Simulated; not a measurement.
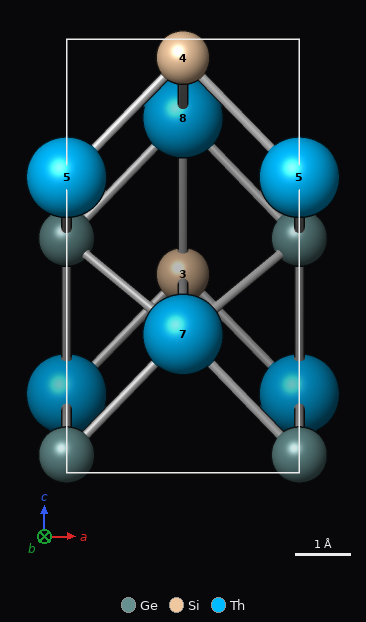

Figure 1. The structure as given in the input (ball-and-stick view of the cell of the calculation, along the b axis; atoms are numbered from 1 in the order of the input).

**Th2GeSi: geometry relaxation (part 1 of 2)**

- system: Th2GeSi (Pmc2₁, 8 atoms in the cell)
- method: DFT PBEsol + D3(BJ), scalar-relativistic, plane waves, PAW, no spin polarisation

The structure derives from a Materials Project entry. It belongs to a series of runs on one base structure; here: volume × 1.08. Figures and captions count atoms from 1; the log counts them from 0 in places.

## Input
```yaml
crystal:
  lattice:
    - [4.2911042549, 0.0, 0.0]
    - [0.0, 5.9771972091, 0.0]
    - [0.0, 0.0, 7.9910744113]
  atoms:
    - { symbol: Ge, position: [0.0, 0.6079580217, 0.5410847463] }
    - { symbol: Ge, position: [0.0, 0.3920419783, 0.0410847463] }
    - { symbol: Si, position: [0.5, 0.8951442404, 0.4578125265] }
    - { symbol: Si, position: [0.5, 0.1048557596, 0.9578125265] }
    - { symbol: Th, position: [0.0, 0.1185173763, 0.682002779] }
    - { symbol: Th, position: [0.0, 0.8814826237, 0.182002779] }
    - { symbol: Th, position: [0.5, 0.3768009693, 0.3190999478] }
    - { symbol: Th, position: [0.5, 0.6231990307, 0.8190999478] }
basis:
  ecutwfc: 420
  ecutrho_ratio: 4
kpoints:
  mp_grid: { grid: [6, 4, 4] }
hamiltonian:
  xc: pbesol
  dispersion: d3bj
scf:
  occupations: { method: gaussian, width: 0.05 }
output:
  forces: true
  stress: true
  eigenvalues: true
relax:
  f_tol: 0.01
  max_steps: 40
  cell: { stress_tol: 0.1, fix: [volume] }
```

Machine: 8 threads of Arm Neoverse V2, 24 GiB of memory available, shared host.

Launch command:
```bash
dft run input.yaml --threads 8 --pin off --max-ram 12288MiB --backend cpu --events-out ev --progress --plain --runs-dir out
```

## Output
```
Engine: dft, aarch64-unknown-linux-gnu
Pseudopotentials: kind: paw
Pseudopotential: Ge, paw, valence charge 14, recommended cutoff 420 eV (normal), Ge.paw
Pseudopotential: Si, paw, valence charge 4, recommended cutoff 420 eV (normal), Si.paw
Pseudopotential: Th, paw, valence charge 12, recommended cutoff 420 eV (normal), Th.paw
Functional definition: PBEsol
  exchange = pbesol_x
  correlation = pbesol_c
Crystal: 8 atoms, lattice volume = 204.961 Å³
Basis set: ecut = 420 eV, 3999 PW (Γ), exchange–correlation on 60×80×108 points (8 copies of the dense FFT grid, shifted against one another)
Bands: 51, of which v1, the nominal top of the filled ones, is band 42 counted from 1 (41 counted from 0)
Symmetry: 4 space group operations
Space group: Pmc21 (ITA 26), of the structure as read, at distance tolerance 5.9e-5 Å
k-points: 36 of 96 (time reversal used)
Non-local potential: Ge, projectors of the file, l = 0: 2, l = 1: 2, l = 2: 3, l = 3: 1
Non-local potential: Si, projectors of the file, l = 0: 2, l = 1: 2, l = 2: 2
Non-local potential: Th, projectors of the file, l = 0: 3, l = 1: 2, l = 2: 2, l = 3: 3
PAW form: soft (Blöchl's): semilocal exchange-correlation on the pseudo side does not see the compensation charge
PAW frozen core: Ge, regenerated for the run's functional, and the local potential with it (the file was generated under x = pbe(κ = 0.804, μ = 0.2195149727645171), c = pbe(β = 0.06672455060314922))
PAW frozen core: Si, regenerated for the run's functional, and the local potential with it (the file was generated under x = pbe(κ = 0.804, μ = 0.2195149727645171), c = pbe(β = 0.06672455060314922))
PAW frozen core: Th, regenerated for the run's functional, and the local potential with it (the file was generated under x = pbe(κ = 0.804, μ = 0.2195149727645171), c = pbe(β = 0.06672455060314922))
PAW one-centre angular grid: Ge, 590 points (default); XC on 64 Gauss nodes
PAW one-centre angular grid: Si, 110 points (default); XC on 64 Gauss nodes
PAW one-centre angular grid: Th, 590 points (default); XC on 64 Gauss nodes
Initial density: superposition of atomic densities (neutral atoms: chi_scale 0, normalization atom), corrected by the library's trained network
Initial wavefunctions: pseudopotential atomic-orbital guess
Functional: x = pbesol(κ = 0.804, μ = 0.12345679012345678), c = pbesol(β = 0.046)
SCF iter   1: F=—  HF=-61983.917486 eV  |F-HF|=—  |Δ(HF+E_count)|=         —  Δρ=3.96e-3  dr2=3.56e-2  ethr=1.77e-3  ⟨swp⟩=6.2  Hψ=7561  notcnv=0
preconditioner: auto → Kerker (q_TF=auto, 2.351 Å⁻¹)  [metal: Δε(μ)=0.017 eV  Ē_g=10.465 eV  σ=0.050 eV  W_gap=0.19  n_scr=42 (ndim 8)  ℏωp=19.4 eV  f_vac=0.000  D(μ)=3.14/eV (n_scr^D=16)]
SCF iter   2: F=—  HF=-61983.910061 eV  |F-HF|=—  |Δ(HF+E_count)|=   7.43e-3  Δρ=2.29e-3  dr2=1.12e-2  ethr=4.24e-5  ⟨swp⟩=2.9  Hψ=3671  notcnv=0  defer=58
SCF iter   3: F=—  HF=-61983.908835 eV  |F-HF|=—  |Δ(HF+E_count)|=   1.23e-3  Δρ=4.43e-4  dr2=5.32e-4  ethr=1.33e-5  ⟨swp⟩=3.0  Hψ=3195  notcnv=0  defer=58
SCF iter   4: F=—  HF=-61983.908622 eV  |F-HF|=—  |Δ(HF+E_count)|=   2.14e-4  Δρ=1.71e-4  dr2=7.26e-5  ethr=6.33e-7  ⟨swp⟩=2.0  Hψ=3086  notcnv=0  defer=58
SCF iter   5: F=—  HF=-61983.908626 eV  |F-HF|=—  |Δ(HF+E_count)|=   4.45e-6  Δρ=5.74e-5  dr2=8.32e-6  ethr=8.64e-8  ⟨swp⟩=2.0  Hψ=3066  notcnv=0  defer=62
SCF iter   6: F=—  HF=-61983.908623 eV  |F-HF|=—  |Δ(HF+E_count)|=   2.89e-6  Δρ=1.38e-5  dr2=4.70e-7  ethr=9.90e-9  ⟨swp⟩=2.0  Hψ=3085  notcnv=0  defer=62
SCF iter   7: F=-61983.908623 eV  HF=-61983.908623 eV  |F-HF|=8.45e-9  |Δ(HF+E_count)|=   1.13e-8  Δρ=2.78e-6  dr2=1.99e-8  ethr=1.19e-10  ⟨swp⟩=14.6  Hψ=9100  notcnv=0
SCF 1 converged in 7 iterations: F = -61983.908623 eV  dr2 = 1.99e-8
  greatest PAW one-centre occupation: 0.998 electrons in one spin orbital (limit 2), on the Ge atom at site 0 (counted from 0), in its partial waves of l = 2
relax step   1: F+E_penalty+E_count = -61983.90862311 eV  Δ(F+E_penalty+E_count) = +0.000e0 eV  max|allowed force component| = 2.957e-2 eV/Å  Δτ_max = 0.0000 Å  P = -8.125 GPa  Ω = 204.961 Å³  fix = [volume]  reactions: volume -8.125 GPa  (7 SCF iters, dr2 threshold 1.00e-7 eV, accepted)
Basis set: ecut = 420 eV, 3991 PW (Γ), exchange–correlation on 60×80×108 points (8 copies of the dense FFT grid, shifted against one another)
Initial density: handed on by an earlier stage of this run
Initial wavefunctions: those handed on with the density
iter 1 solved again at ethr=1.22e-6 eV; its pass at ethr=3.10e-3 eV (dr2=1.03e-3 eV) is discarded
SCF iter   1: F=—  HF=-61983.909573 eV  |F-HF|=—  |Δ(HF+E_count)|=         —  Δρ=6.40e-4  dr2=1.09e-3  ethr=1.22e-6  ⟨swp⟩=2.4  Hψ=8752  notcnv=0
preconditioner: auto → Kerker (q_TF=auto, 2.351 Å⁻¹)  [metal: Δε(μ)=0.018 eV  Ē_g=10.470 eV  σ=0.050 eV  W_gap=0.19  n_scr=42 (ndim 8)  ℏωp=19.4 eV  f_vac=0.000  D(μ)=3.24/eV (n_scr^D=16)]
SCF iter   2: F=—  HF=-61983.909347 eV  |F-HF|=—  |Δ(HF+E_count)|=   2.27e-4  Δρ=3.61e-4  dr2=3.81e-4  ethr=1.22e-6  ⟨swp⟩=1.0  Hψ=1836  notcnv=0
SCF iter   3: F=—  HF=-61983.909247 eV  |F-HF|=—  |Δ(HF+E_count)|=   1.00e-4  Δρ=4.62e-5  dr2=4.65e-6  ethr=4.54e-7  ⟨swp⟩=2.4  Hψ=3277  notcnv=0
SCF iter   4: F=—  HF=-61983.909261 eV  |F-HF|=—  |Δ(HF+E_count)|=   1.47e-5  Δρ=1.61e-5  dr2=7.20e-7  ethr=5.54e-9  ⟨swp⟩=2.0  Hψ=3210  notcnv=0
SCF iter   5: F=—  HF=-61983.909261 eV  |F-HF|=—  |Δ(HF+E_count)|=   4.25e-7  Δρ=5.70e-6  dr2=1.37e-7  ethr=8.57e-10  ⟨swp⟩=2.0  Hψ=3160  notcnv=0
SCF iter   6: F=-61983.909261 eV  HF=-61983.909261 eV  |F-HF|=3.76e-9  |Δ(HF+E_count)|=   4.04e-8  Δρ=2.15e-6  dr2=8.52e-9  ethr=6.51e-11  ⟨swp⟩=9.8  Hψ=7968  notcnv=0
SCF 2 converged in 6 iterations: F = -61983.909261 eV  dr2 = 8.52e-9
relax step   2: F+E_penalty+E_count = -61983.90926074 eV  Δ(F+E_penalty+E_count) = -6.376e-4 eV  max|allowed force component| = 3.573e-2 eV/Å  Δτ_max = 0.0117 Å  P = -8.043 GPa  Ω = 204.961 Å³  energy of the carried Pulay correction = -4.140e-18 eV  fix = [volume]  reactions: volume -8.043 GPa  (6 SCF iters, dr2 threshold 5.46e-8 eV, accepted)
iter 1 solved again at ethr=2.77e-7 eV; its pass at ethr=3.10e-3 eV (dr2=2.32e-4 eV) is discarded
SCF iter   1: F=—  HF=-61983.909771 eV  |F-HF|=—  |Δ(HF+E_count)|=         —  Δρ=2.43e-4  dr2=2.51e-4  ethr=2.77e-7  ⟨swp⟩=3.3  Hψ=10178  notcnv=0
preconditioner: auto → Kerker (q_TF=auto, 2.351 Å⁻¹)  [metal: Δε(μ)=0.025 eV  Ē_g=10.468 eV  σ=0.050 eV  W_gap=0.28  n_scr=42 (ndim 8)  ℏωp=19.4 eV  f_vac=0.000  D(μ)=3.31/eV (n_scr^D=16)]
SCF iter   2: F=—  HF=-61983.909723 eV  |F-HF|=—  |Δ(HF+E_count)|=   4.79e-5  Δρ=1.40e-4  dr2=9.17e-5  ethr=2.77e-7  ⟨swp⟩=1.0  Hψ=1837  notcnv=0
SCF iter   3: F=—  HF=-61983.909717 eV  |F-HF|=—  |Δ(HF+E_count)|=   5.82e-6  Δρ=1.84e-5  dr2=1.05e-6  ethr=1.09e-7  ⟨swp⟩=2.0  Hψ=2342  notcnv=0
SCF iter   4: F=—  HF=-61983.909718 eV  |F-HF|=—  |Δ(HF+E_count)|=   1.18e-6  Δρ=3.44e-6  dr2=2.62e-8  ethr=9.50e-11  ⟨swp⟩=10.0  Hψ=9548  notcnv=0
SCF iter   5: F=-61983.909718 eV  HF=-61983.909718 eV  |F-HF|=6.91e-10  |Δ(HF+E_count)|=   1.74e-9  Δρ=7.73e-7  dr2=1.52e-9  ethr=3.12e-11  ⟨swp⟩=2.0  Hψ=6438  notcnv=0
SCF 3 converged in 5 iterations: F = -61983.909718 eV  dr2 = 1.52e-9
  greatest PAW one-centre occupation: 0.998 electrons in one spin orbital (limit 2), on the Ge atom at site 1 (counted from 0), in its partial waves of l = 2
relax step   3: F+E_penalty+E_count = -61983.90971828 eV  Δ(F+E_penalty+E_count) = -4.575e-4 eV  max|allowed force component| = 1.061e-2 eV/Å  Δτ_max = 0.0044 Å  P = -8.040 GPa  Ω = 204.961 Å³  energy of the carried Pulay correction = -1.242e-17 eV  fix = [volume]  reactions: volume -8.040 GPa  (5 SCF iters, dr2 threshold 7.98e-8 eV, accepted)
Basis set: ecut = 420 eV, 4003 PW (Γ), exchange–correlation on 60×80×108 points (8 copies of the dense FFT grid, shifted against one another)
iter 1 solved again at ethr=5.71e-8 eV; its pass at ethr=3.10e-3 eV (dr2=4.80e-5 eV) is discarded
SCF iter   1: F=—  HF=-61983.909761 eV  |F-HF|=—  |Δ(HF+E_count)|=         —  Δρ=1.64e-4  dr2=5.34e-5  ethr=5.71e-8  ⟨swp⟩=3.2  Hψ=9396  notcnv=0
preconditioner: auto → Kerker (q_TF=auto, 2.351 Å⁻¹)  [metal: Δε(μ)=0.026 eV  Ē_g=10.468 eV  σ=0.050 eV  W_gap=0.28  n_scr=42 (ndim 8)  ℏωp=19.4 eV  f_vac=0.000  D(μ)=3.31/eV (n_scr^D=16)]
SCF iter   2: F=—  HF=-61983.909774 eV  |F-HF|=—  |Δ(HF+E_count)|=   1.27e-5  Δρ=9.11e-5  dr2=1.75e-5  ethr=5.71e-8  ⟨swp⟩=1.0  Hψ=1836  notcnv=0
SCF iter   3: F=—  HF=-61983.909768 eV  |F-HF|=—  |Δ(HF+E_count)|=   5.69e-6  Δρ=1.25e-5  dr2=4.70e-7  ethr=2.08e-8  ⟨swp⟩=2.0  Hψ=3192  notcnv=0
SCF iter   4: F=—  HF=-61983.909769 eV  |F-HF|=—  |Δ(HF+E_count)|=   5.37e-7  Δρ=5.08e-6  dr2=4.85e-8  ethr=5.60e-10  ⟨swp⟩=2.0  Hψ=3208  notcnv=0
SCF iter   5: F=-61983.909769 eV  HF=-61983.909769 eV  |F-HF|=3.09e-9  |Δ(HF+E_count)|=   4.98e-8  Δρ=1.65e-6  dr2=6.18e-9  ethr=8.38e-12  ⟨swp⟩=7.6  Hψ=7688  notcnv=0
SCF 4 converged in 5 iterations: F = -61983.909769 eV  dr2 = 6.18e-9
relax step   4: F+E_penalty+E_count = -61983.90976856 eV  Δ(F+E_penalty+E_count) = -5.029e-5 eV  max|allowed force component| = 3.138e-3 eV/Å  Δτ_max = 0.0034 Å  P = -8.026 GPa  Ω = 204.961 Å³  energy of the carried Pulay correction = -1.656e-17 eV  fix = [volume]  reactions: volume -8.026 GPa  (5 SCF iters, dr2 threshold 7.04e-9 eV, accepted)
Initial wavefunctions: pseudopotential atomic-orbital guess (no wavefunctions were taken with the density)
iter 1 solved again at ethr=2.40e-7 eV; its pass at ethr=3.10e-3 eV (dr2=2.02e-4 eV) is discarded
SCF iter   1: F=—  HF=-61983.909746 eV  |F-HF|=—  |Δ(HF+E_count)|=         —  Δρ=1.17e-4  dr2=5.84e-7  ethr=2.40e-7  ⟨swp⟩=4.4  Hψ=13377  notcnv=0
SCF iter   2: F=—  HF=-61983.909770 eV  |F-HF|=—  |Δ(HF+E_count)|=   2.39e-5  Δρ=5.92e-5  dr2=1.50e-7  ethr=6.95e-10  ⟨swp⟩=2.4  Hψ=2854  notcnv=0
SCF iter   3: F=—  HF=-61983.909769 eV  |F-HF|=—  |Δ(HF+E_count)|=   1.03e-6  Δρ=6.04e-7  dr2=4.70e-10  ethr=1.79e-10  ⟨swp⟩=1.0  Hψ=1836  notcnv=0
SCF iter   4: F=-61983.909769 eV  HF=-61983.909769 eV  |F-HF|=8.00e-11  |Δ(HF+E_count)|=  7.28e-11  Δρ=2.64e-7  dr2=1.67e-10  ethr=1.00e-12  ⟨swp⟩=10.9  Hψ=7917  notcnv=0
SCF 5 converged in 4 iterations: F = -61983.909769 eV  dr2 = 1.67e-10
relax step   5: F+E_penalty+E_count = -61983.90976853 eV  Δ(F+E_penalty+E_count) = +3.307e-8 eV  max|allowed force component| = 3.129e-3 eV/Å  Δτ_max = 0.0000 Å  P = -8.026 GPa  Ω = 204.961 Å³  fix = [volume]  reactions: volume -8.026 GPa  stress off target by 1.28e-2 GPa on what of the cell is left free  SCF on the basis re-selected at this cell (its energy is not comparable with the rows above)  (4 SCF iters)
```

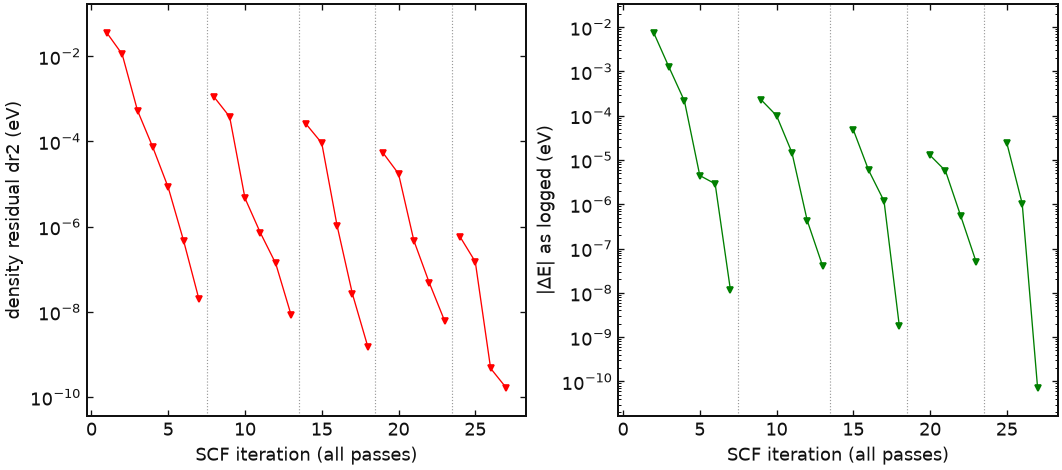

Figure 2. Convergence of the self-consistent field: density residual dr2 and size of the energy change against the SCF iteration. The dotted lines part the SCF passes of the relaxation: geometry steps, rejected trials and re-solves on a re-selected basis. The 5 passes take 4 to 7 iterations each, 27 in all.

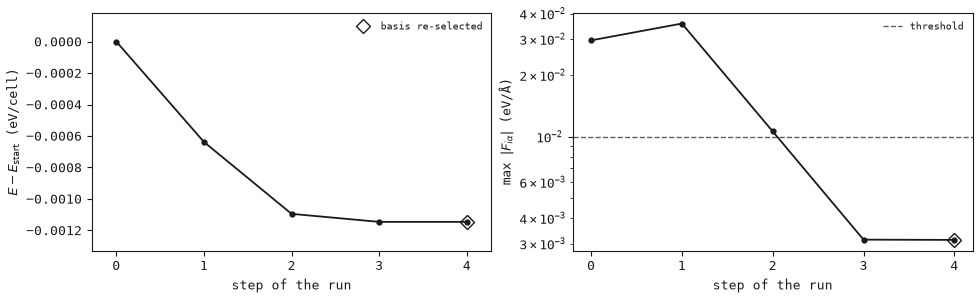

Figure 3. Progress of the relaxation, step by step (the first geometry is step 0 here and step 1 in the log). The energy falls by 1.1 meV per cell of the calculation in 3 geometry steps. Largest force component: 0.03 eV/Å at the start, 0.0031 eV/Å at the end. Pressure: −8.12 GPa at the start and −8.03 GPa at the end. The largest moves relative to the cell, 0.012 Å, are those of Ge1, Ge2, Si3 and Si4. By element the largest moves are Si 0.012 Å, Ge 0.011 Å, Th 0.008 Å. Distances before and after: Si3–Th8 3.313 → 3.319 Å, Ge1–Th6 3.303 → 3.308 Å, Si3–Th7 3.085 → 3.080 Å, Ge1–Th5 3.135 → 3.130 Å. The space group stays Pmc2_1 (No. 26). A last SCF at the same geometry on a re-selected plane-wave basis shifts the energy by next to nothing (0.0 meV per cell of the calculation). (Atoms are counted from 1 in the order of the input.)

Run time: the run behind this (8 atoms in its input) took 28 s of wall time on 8 threads of Arm Neoverse V2. The machine was shared, and the program was a development build.
